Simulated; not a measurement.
## Formation energy and levels of the substitutional impurity I_Cl in SrCl2 (Fm-3m)

Wanted: the transition levels of a substitutional impurity in SrCl2 (Fm-3m), from a cell of 54 host atoms with 1 Cl taken out and 1 I put in.

Main program and level: unnamed code; place-levels on PBEsol runs: charge-transition levels and formation energies with image-charge correction and potential alignment at the atomic sites.

**1. The structure**

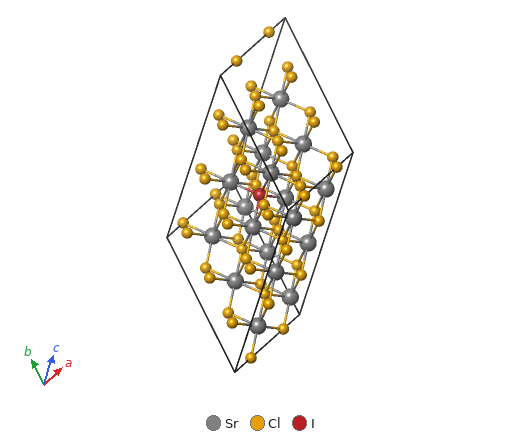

The starting structure, seen from a free direction (strontium grey, chlorine orange, iodine red). Bonds to atoms that aren't drawn are left out. Some periodic images of atoms are drawn too.

The cell holds 54 atoms: 18 Sr, 35 Cl and 1 I. Cell: a = 9.769 Å, b = 14.653 Å, c = 14.653 Å, α = 60.0°, β = 60.0°, γ = 60.0°. It derives from SrCl2 (space group Fm-3m). Nearest the centre at fractional (0.625, 0.417, 0.417): I42 at 0.00 Å, Sr43 at 2.99 Å, Sr13 at 2.99 Å, Sr49 at 2.99 Å, Sr40 at 2.99 Å, Cl5 at 3.45 Å, Cl11 at 3.45 Å, Cl32 at 3.45 Å.

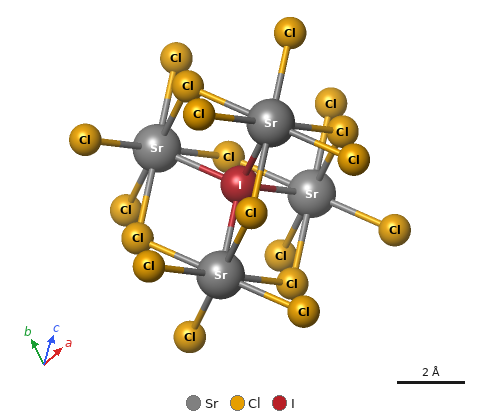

The atoms within 5 Å of the centre.

Coordinates:

```xyz
54
Lattice="0.0000 6.9077 6.9077 10.3615 0.0000 10.3615 10.3615 10.3615 0.0000" Properties=species:S:1:pos:R:3 pbc="T T T"
Sr    0.0000    0.0000    0.0000
Cl    5.1807    5.1807    5.1807
Cl    1.7269    1.7269    1.7269
Sr    3.4538    3.4538    0.0000
Cl    8.6346    8.6346    5.1807
Cl    5.1807    5.1807    1.7269
Sr    6.9077    6.9077    0.0000
Cl   12.0884   12.0884    5.1807
Cl    8.6346    8.6346    1.7269
Sr    3.4538    0.0000    3.4538
Cl    8.6346    5.1807    8.6346
Cl    5.1807    1.7269    5.1807
Sr    6.9077    3.4538    3.4538
Cl   12.0884    8.6346    8.6346
Cl    8.6346    5.1807    5.1807
Sr   10.3615    6.9077    3.4538
Cl   15.5422   12.0884    8.6346
Cl   12.0884    8.6346    5.1807
Sr    6.9077    0.0000    6.9077
Cl   12.0884    5.1807   12.0884
Cl    8.6346    1.7269    8.6346
Sr   10.3615    3.4538    6.9077
Cl   15.5422    8.6346   12.0884
Cl   12.0884    5.1807    8.6346
Sr   13.8153    6.9077    6.9077
Cl   18.9961   12.0884   12.0884
Cl   15.5422    8.6346    8.6346
Sr    0.0000    3.4538    3.4538
Cl    5.1807    8.6346    8.6346
Cl    1.7269    5.1807    5.1807
Sr    3.4538    6.9077    3.4538
Cl    8.6346   12.0884    8.6346
Cl    5.1807    8.6346    5.1807
Sr    6.9077   10.3615    3.4538
Cl   12.0884   15.5422    8.6346
Cl    8.6346   12.0884    5.1807
Sr    3.4538    3.4538    6.9077
Cl    8.6346    8.6346   12.0884
Cl    5.1807    5.1807    8.6346
Sr    6.9077    6.9077    6.9077
Cl   12.0884   12.0884   12.0884
I     8.6346    8.6346    8.6346
Sr   10.3615   10.3615    6.9077
Cl   15.5422   15.5422   12.0884
Cl   12.0884   12.0884    8.6346
Sr    6.9077    3.4538   10.3615
Cl   12.0884    8.6346   15.5422
Cl    8.6346    5.1807   12.0884
Sr   10.3615    6.9077   10.3615
Cl   15.5422   12.0884   15.5422
Cl   12.0884    8.6346   12.0884
Sr   13.8153   10.3615   10.3615
Cl   18.9961   15.5422   15.5422
Cl   15.5422   12.0884   12.0884
```

The host's dielectric constants go in as inputs: 3.02 for the electrons alone, 7.80 with the ions, from a response run on this crystal (DFPT, PBEsol) at that run's own cell.

The cell's shortest repeat is 9.8 Å.

**2. The runs of each charge state**

A transition level is the Fermi level at which two charge states cost the same, so each charge needs its own total energy, at its own relaxed structure.

Each atom starts 0.05 Å or so off its site in a random direction: a symmetric start keeps its symmetry, and would miss off-centre moves and Jahn–Teller distortions. Forces are taken at one point at (¼, ¼, ¼). The cell holds 1 electron more than the neutral one, with a uniform background that keeps it neutral on the whole. The electron count is odd, so at least one spin is unpaired; this run locks the moment at 1 μB.

The sampling was tested on the host first: at the k-points planned (1x1x1 shifted 0.25 0.25 0.25) its energy lies 0.000 eV an atom from the dense-mesh value, under the bound of 0.02 eV set for this test; that bounds the host's error, not the defect's.

One of the inputs; charge, spin and start change from state to state.

qm1_M1.relax/input.yaml

```yaml
crystal:
  lattice:
    - [0.0, 3.45382961, 3.45382961]
    - [3.45382961, 0.0, 3.45382961]
    - [3.45382961, 3.45382961, 0.0]
  atoms:
    - { symbol: Sr, position: [0.0, 0.0, 0.0] }
    - { symbol: Cl, position: [0.75, 0.75, 0.75] }
    - { symbol: Cl, position: [0.25, 0.25, 0.25] }
  supercell: [2, 3, 3]
  defects: [{ substitution: { at: 41, symbol: I } }]
total_charge: -1
basis:
  ecutwfc: 420
  xc_grid: 2
hamiltonian:
  xc: pbesol
kpoints:
  mp_grid: { grid: [1, 1, 1], shift: [0.25, 0.25, 0.25] }
magnetization:
  spin_polarized: true
  initial_magnetization: 1
  spin_locking: { lock_magnetization: hard }
scf:
  occupations: { method: fixed }
  max_iter: 60
output:
  forces: true
  charged_corrections: { epsilon: 3.02, static_epsilon: 7.8 }
relax:
  f_tol: 0.02
  max_steps: 80
  random_displacement: { amplitude: 0.05, seed: 7785 }
checkpoint:
  write: "../qm1_M1.relax.run"
  compress: false
  write_wavefunctions: true
  write_every: 100000
```

Started as:

```sh
$ dft run input.yaml --threads 4 --pin off --max-ram 7536MiB --backend cpu --events-out ev --progress --plain --runs-dir out
```

The relaxed structure is kept and the sampling changed to a 2×2×2 shifted mesh.

The run of this state that the levels use, under PBEsol:

qm1_M1.point/input.yaml

```yaml
crystal:
  checkpoint: "../qm1_M1.relax.run"
  host: checkpoint
total_charge: -1
basis:
  ecutwfc: 420
  xc_grid: 2
hamiltonian:
  xc: pbesol
kpoints:
  mp_grid: { grid: [2, 2, 2], shift: [0.5, 0.5, 0.5] }
magnetization:
  spin_polarized: true
  initial_magnetization: 1
  spin_locking: { lock_magnetization: hard }
scf:
  occupations: { method: fermi_dirac, width: 0.01 }
  max_iter: 60
output:
  forces: true
  eigenvalues: true
  charged_corrections:
    epsilon: 3.02
    static_epsilon: 7.8
    defect_position: [0.625, 0.416667, 0.416667]
  eigenstates: { localisation: true }
  populations: true
  efg: {}
  band_densities: [{ bands: [v1, v1] }, { bands: [c1, c1] }]
  write_density: true
  write_potential: true
  volumetric_format: npy
checkpoint:
  read: "../qm1_M1.relax.run"
  write: "../qm1_M1.point.run"
  compress: false
  write_wavefunctions: false
  write_every: 100000
```

Relaxations under PBEsol at one point at (¼, ¼, ¼); times on 4 threads of Arm Neoverse V2, shared host:

| charge | moment (μB) | occupations | outcome | steps | largest displacement against the far atoms (Å) | time |
| --- | --- | --- | --- | --- | --- | --- |
| −1 | 1 | fixed | converged | 12 | 0.32 | 5.8 min |
| 0 | 0 | fixed | converged | 5 | 0.20 | 67 s |
| +1 | 1 | fixed | not converged | - | - | 2.5 min |
| +1 | 1 | fermi-dirac | converged | 9 | 0.37 | 5.9 min |

Single points under PBEsol at a 2×2×2 shifted mesh; times on 4 threads of Arm Neoverse V2, shared host:

| charge | moment (μB) | occupations | outcome | time |
| --- | --- | --- | --- | --- |
| −1 | 1 | fermi-dirac | converged | 4.2 min |
| 0 | 0 | fermi-dirac | converged | 1.7 min |
| +1 | 1 | fermi-dirac | converged | 3.4 min |

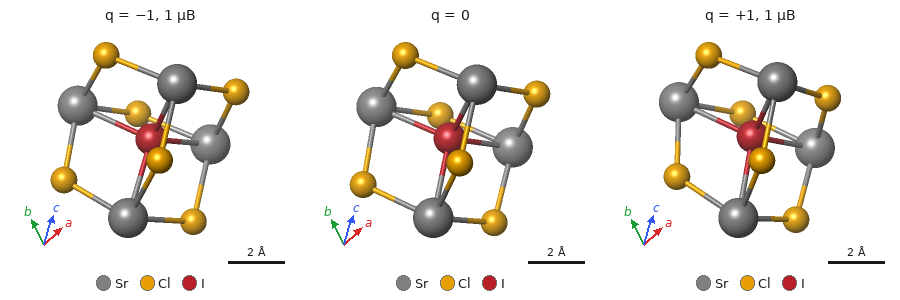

The structures near the centre after relaxation with PBEsol, by charge.

Distances (Å) from I42 to the nearest atoms after relaxation with PBEsol:

| charge | moment (μB) | 1. | 2. | 3. | 4. | 5. | 6. |
| --- | --- | --- | --- | --- | --- | --- | --- |
| −1 | 1 | Sr 3.18 | Sr 3.21 | Sr 3.21 | Sr 3.22 | Cl 3.49 | Cl 3.51 |
| 0 | 0 | Sr 3.16 | Sr 3.17 | Sr 3.17 | Sr 3.17 | Cl 3.51 | Cl 3.52 |
| +1 | 1 | Cl 3.06 | Cl 3.11 | Sr 3.26 | Sr 3.26 | Sr 3.26 | Sr 3.27 |

**3. Placing the levels, PBEsol**

A charged cell interacts with its images and the background, and its potential has another zero than the host's. place-levels removes the first by a point-charge model, screened by the static dielectric constant since the ions have relaxed around the charge, and the second by comparing potentials at atoms far from the defect.

The host is a run of the defect-free crystal in the same cutoffs, grids and k-points, so that basis and sampling errors cancel in part in the differences. Its band edges come from a run of the primitive cell that searches the zone for them. The host is run in a cell of 27 atoms on a matching mesh. Chemical potentials are energies per atom of Cl (Cl2 molecule) and I (solid I2 (Cmce)), run with the same functional and cutoff.

levels.point.yaml

```yaml
host:
  run: host.point.run
  levels_from: { run: edges.point.run }
states: [qm1_M1.point.run, q0.point.run, qp1_M1.point.run]
geometry_from:
  qm1_M1.point.run: qm1_M1.relax.run
  q0.point.run: q0.relax.run
  qp1_M1.point.run: qp1_M1.relax_smeared.run
  host.point.run: host.relax.run
chemical_potentials:
  Cl:
    energy: -1060.711994
    dataset: "<sha256 of the dataset>"
  I:
    energy: -7432.288513
    dataset: <sha256 of the dataset>
epsilon: 3.02
static_epsilon: 7.8
vertical:
  - { from: qm1_M1.point.run, to: qm1_M1.point_neutral.run }
  - { from: qp1_M1.point.run, to: qp1_M1.point_neutral.run }
```

Started as:

```sh
$ dft place-levels levels.point.yaml -- --threads 4 --pin off --max-ram 7536MiB
```

Numbers of over 12 decimals in the logs are rounded to 6 here.

Output:

```text
[... repeated set-up lines and file paths are left out, and long positions are rounded to six places ...]
(+1/0) 0.289 eV above the valence edge, 4.964 eV under the conduction edge
(0/-1) 5.563 eV above the valence edge, in the conduction band
formation energy of charge +1: +1.563 eV with the Fermi level at the valence edge
formation energy of charge 0: +1.852 eV with the Fermi level at the valence edge
formation energy of charge -1: +7.415 eV with the Fermi level at the valence edge
vertical -1 to 0: no energy, since no alignment is typed
  the change from vertical[0].from (qm1_M1.point.run) to vertical[0].to (qm1_M1.point_neutral.run): by its potential at epsilon 3.02 it stands at 0.265 0.465 0.190, with an rms radius of about 2.7 Å (1.4 1.6 1.6 Å across the planes of the cell's vectors); [...]
vertical +1 to 0: no energy, since no alignment is typed
  the change from vertical[1].from (qp1_M1.point.run) to vertical[1].to (qp1_M1.point_neutral.run): by its potential at epsilon 3.02 it stands at 0.618 0.411 0.419, with an rms radius of about 2.6 Å (1.6 1.5 1.5 Å across the planes of the cell's vectors); [...]
  edges by pbesol of host.levels_from (edges.point.run), its mesh sampled to repeats of 34.19 Å (the valence edge +0.041 eV and the conduction edge -0.222 eV from those of the host's own run), gap 5.253 eV; the host is sampled to repeats of 25.85 Å
  the defect's cells are sampled to repeats of 25.85 Å, like sampling
  charge +1: -107557.9433 eV with its correction of +0.342 eV, at epsilon 7.8, aligned at sites: +0.1151 eV, mean over 43 atomic sites at or beyond 4.88 Å from the defect at [0.6250, 0.4167, 0.4167], with +0.000000 for the charge's moments and without [...]
  charge 0: +0.000 eV for its dipole among its images, +0.000 omitted
  charge -1: -107545.4641 eV with its correction of +0.040 eV, at epsilon 7.8, aligned at sites: +0.1868 eV, mean over 43 atomic sites at or beyond 4.88 Å from the defect at [0.6250, 0.4167, 0.4167], with +0.000000 for the charge's moments and without [...]
  of states[2] (qp1_M1.point.run): it parts from the run at its places by a charge that spreads by about 1.6 Å along one vector (1.4 Å or more is wide), by its potential at epsilon 3.02, taken for that of held ions (one typed too small widens it), where the [...]
  of states[1] (q0.point.run): its alignment with the host at atomic sites is doubtful: the mean over the far sites moves by -0.0569 eV from their farther parts to their nearer, more than 0.05 eV. [...]
  of states[0] (qm1_M1.point.run): it parts from the run at its places by a charge that spreads by about 1.4 Å along one vector (1.4 Å or more is wide), by its potential at epsilon 3.02, taken for that of held ions (one typed too small widens it), where the [...]
  of vertical[0].from (qm1_M1.point.run): its displacements don't fall off away from the defect: farther atoms stand 0.067 Å off the host's places. [...]
  of vertical[0].to (qm1_M1.point_neutral.run): its displacements don't fall off away from the defect: farther atoms stand 0.067 Å off the host's places. [...]
  of vertical[1].from (qp1_M1.point.run): its displacements don't fall off away from the defect: farther atoms stand 0.062 Å off the host's places. [...]
  of vertical[1].to (qp1_M1.point_neutral.run): its displacements don't fall off away from the defect: farther atoms stand 0.062 Å off the host's places. [...]
```

Wall time 0.29 s (4 threads of Arm Neoverse V2, shared host).

Levels between the charges placed, in eV above the valence top:

|  | gap (eV) | (+1/0) | (0/−1) |
| --- | --- | --- | --- |
| PBEsol | 5.25 | 0.29 | 5.56 |

Corrections by state:

| charge | moment (μB) | image terms and alignment (eV) | band filling (eV) | ε used | over the lowest of its charge, as the program ranks them, band filling apart (eV) |
| --- | --- | --- | --- | --- | --- |
| +1 | 1.0 | 0.342 | - | 7.80 | 0.000 |
| 0 | 0.0 | 0.000 | - | - | 0.000 |
| −1 | 1.0 | 0.040 | - | 7.80 | 0.000 |

The charged structures listed were also run neutral, and place-levels reads from each pair, by the potential or the spins, how wide the charge is by which they differ; that can be the carrier of either run.

```
charge  rms radius (Å)  spread where it is widest against the cell (Å)  wide from (Å)  reading
    +1             2.6                                            1.56           1.38     wide
    −1             2.7                                            1.43           1.38     wide
```

The neutral runs of these pairs need not share the spin of the lowest neutral state, and very wide values only mean spread over the cell.

From the program's caveats on the states, each cut to its opening words:

- charge +1 (1 μB): it parts from the run at its places by a charge that spreads by about 1.6 Å along one vector (1.4 Å or more is wide), by its potential at epsilon 3.02, taken [...]
- charge +1 (1 μB): its alignment with the host at atomic sites is doubtful: the mean over the far sites moves by -0.0511 eV from their farther parts to their nearer, more than [...]
- charge +1 (1 μB): its displacements don't fall off away from the defect: farther atoms stand 0.062 Å off the host's places
- charge +1 (1 μB): flagged: stability check not made
- charge 0: its alignment with the host at atomic sites is doubtful: the mean over the far sites moves by -0.0569 eV from their farther parts to their nearer, more than [...]
- charge 0: its displacements don't fall off away from the defect: farther atoms stand 0.023 Å off the host's places
- charge −1 (1 μB): it parts from the run at its places by a charge that spreads by about 1.4 Å along one vector (1.4 Å or more is wide), by its potential at epsilon 3.02, taken [...]
- charge −1 (1 μB): its alignment with the host at atomic sites is doubtful: the mean over the far sites moves by -0.1003 eV from their farther parts to their nearer, more than [...]
- charge −1 (1 μB): its displacements don't fall off away from the defect: farther atoms stand 0.067 Å off the host's places

The host's formation energy from the elements is -2.576 eV per atom; it sets how far the chemical potentials can move.

Limit set by the element alone; other compounds of these elements are not counted. Chemical potentials from the elements' reference states: Cl 0.00 eV, Sr -7.73 eV, I 0.00 eV. Formation energies (Cl-rich), with the Fermi level at the valence top and at the conduction bottom (gap 5.25 eV):

```csv
charge,at valence top (eV),at conduction bottom (eV),correction included (eV)
+1,1.56,6.82,0.34
0,1.85,1.85,0.00
−1,7.41,2.16,0.04
```

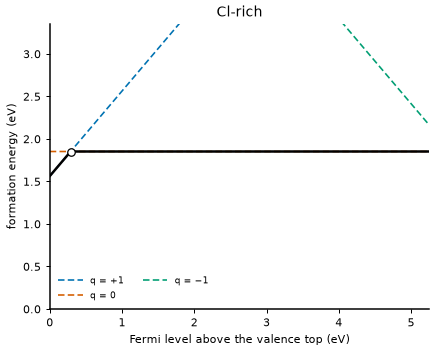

Formation energy against Fermi level; the thick line follows the lowest charge state and circles mark the transition levels.

Limit set by the element alone; other compounds of these elements are not counted. Chemical potentials from the elements' reference states: Sr 0.00 eV, Cl -3.86 eV, I 0.00 eV. Formation energies (Sr-rich), with the Fermi level at the valence top and at the conduction bottom (gap 5.25 eV):

| charge | at valence top (eV) | at conduction bottom (eV) | correction included (eV) |
| --- | --- | --- | --- |
| +1 | -2.30 | 2.95 | 0.34 |
| 0 | -2.01 | -2.01 | 0.00 |
| −1 | 3.55 | -1.70 | 0.04 |

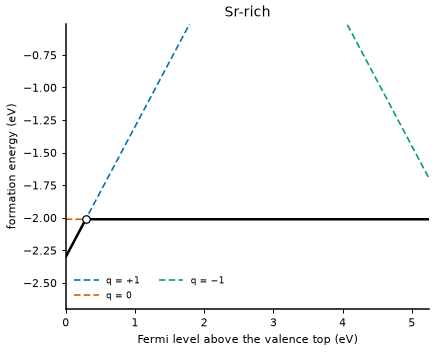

Formation energy against Fermi level; the thick line follows the lowest charge state and circles mark the transition levels.

Charge transition levels, in eV, zero at the valence-band top of the host:

```
      conduction bottom  valence top
I_Cl               5.25         0.00
```

```csv
,level,energy (eV)
I_Cl,(+1/0),0.29
I_Cl,(0/−1),5.56
```

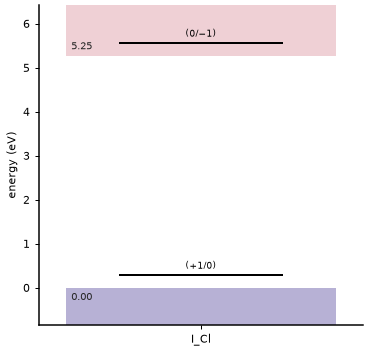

Charge transition levels. Shaded: valence and conduction bands.

**4. Outcome**

```yaml
gap_of_the_host: 5.25 eV (PBEsol)
level_plus_1_over_0: 0.29 eV above the valence top
level_0_minus_1: 5.56 eV above the valence top, past the conduction bottom
lowest_of_the_charges_placed_just_above_the_valence_top_0p02_ev: +1
lowest_of_the_charges_placed_just_below_the_conduction_bottom_0p02_ev: 0
lowest_formation_energy_at_mid_gap_of_the_charges_run_cl_rich: 1.85 eV
lowest_formation_energy_at_mid_gap_of_the_charges_run_sr_rich: -2.01 eV
```

What this shows: Of the charges placed (−1, 0 and +1), the lowest changes at 0.29 eV (+1/0) above the valence top, in a gap of 5.25 eV. (+1/0) lies nearer to a band edge than the share of the finite-size correction in it (0.34 eV), and that correction holds for a localised charge alone. Charges above +1 were not placed, so these runs say nothing of levels that involve them. States placed: +1 at 1 μB; 0 at 0 μB; −1 at 1 μB. Other spin states or structures, where not listed, weren't placed. I is taken at its element; compounds, which aren't counted here, bound the chemical potentials and would shift these formation energies. The lowest formation energy (Sr-rich) is negative across the gap, so the defect would form by itself: these chemical potentials lie beyond what competing compounds allow, or the host is unstable against it. The program doubts the alignment of potentials for at least one state, a sign that the cell is small. What this leaves open: PBEsol makes the gap too small and tends to spread out bound carriers; where a gas molecule sets a chemical potential or the host's formation energy, its binding is uncorrected; spin–orbit coupling, which can matter with heavy atoms, is left out.

[Logs are printed without paths, hosts, clocks, repeated set-up lines and the standing remarks that a program may print on its own settings, such as how far it seeks lower states.]

[Hosts, paths, dates, database ids (printed as entryN), source tags and the programs' standing remarks are cut or masked in the printed files.]

[Where a table of states has a column of steps, it counts the stored structures, which are thinned; the runs took as many ionic steps or more.]

[A defect's name tells the site on which it was built; relaxed atoms can leave that site.]

[For some hosts the program warned that the k-mesh of the response run may be too coarse for force constants and the static dielectric constant; such warnings are not shown here.]
